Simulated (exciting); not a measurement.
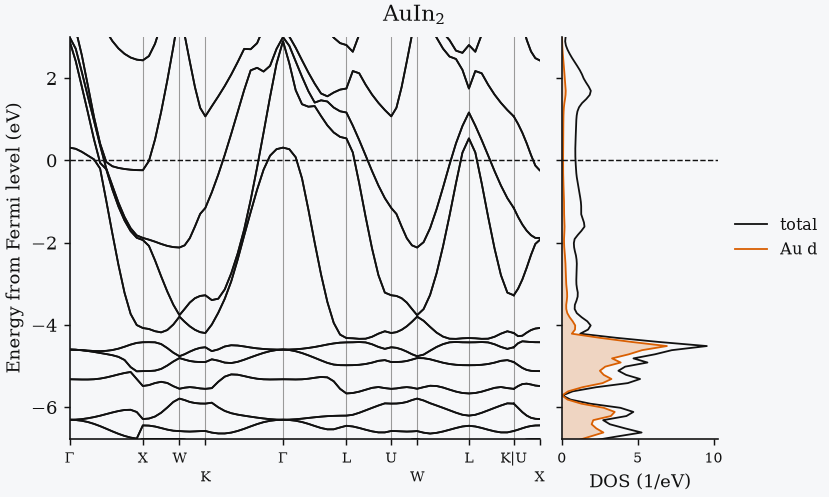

Band structure and density of states. Energies are counted from the Fermi level. The partial curves are projected inside the muffin-tin spheres; the rest of the total lies in parts that aren't drawn and between the spheres.

Which Bravais lattice do the labels of the path belong to?

A face-centred cubic lattice: the path Γ–X–W–K–Γ–L–U–W–L–K|U–X runs through the special points of its Brillouin zone.

System: fluorite-type AuIn₂, space group Fm-3m (No. 225), 3 atoms in the primitive cell.

```xyz
3
Lattice="0.0000 3.2510 3.2510 3.2510 0.0000 3.2510 3.2510 3.2510 0.0000" Properties=species:S:1:pos:R:3 pbc="T T T"
Au    0.0000    0.0000    0.0000
In    4.8765    4.8765    4.8765
In    1.6255    1.6255    1.6255
```

Method: PBE, all-electron LAPW+lo, shipped species files, valence relativity iora*, spin-orbit coupling, no magnetisation, 5×5×5 k mesh, Fermi-Dirac smearing of 0.05 eV (exciting).

Does this material conduct, going by its bands?

A metal: 8 spinor bands cross the Fermi level along this path (the two partners of a degenerate pair count as two).

What is the density of states at the Fermi level?

The density of states at the Fermi level is about 0.91 per eV and cell (mean within 0.25 eV), or 0.3 per atom.

The k mesh is thin for a metal, so its Fermi level is uncertain by some hundredths of an eV. The k mesh is thin for a density of states, so fine features aren't converged. Bands are joined in order of energy, so crossings between the computed points show as kinks or gaps.

Timing: the PBE band structure with spin-orbit coupling behind this (3 atoms in its input) took 8.7 min of wall time on one thread of Arm Neoverse V1. The command was `OMP_NUM_THREADS=1 exciting_smp`. The host was shared with other jobs.
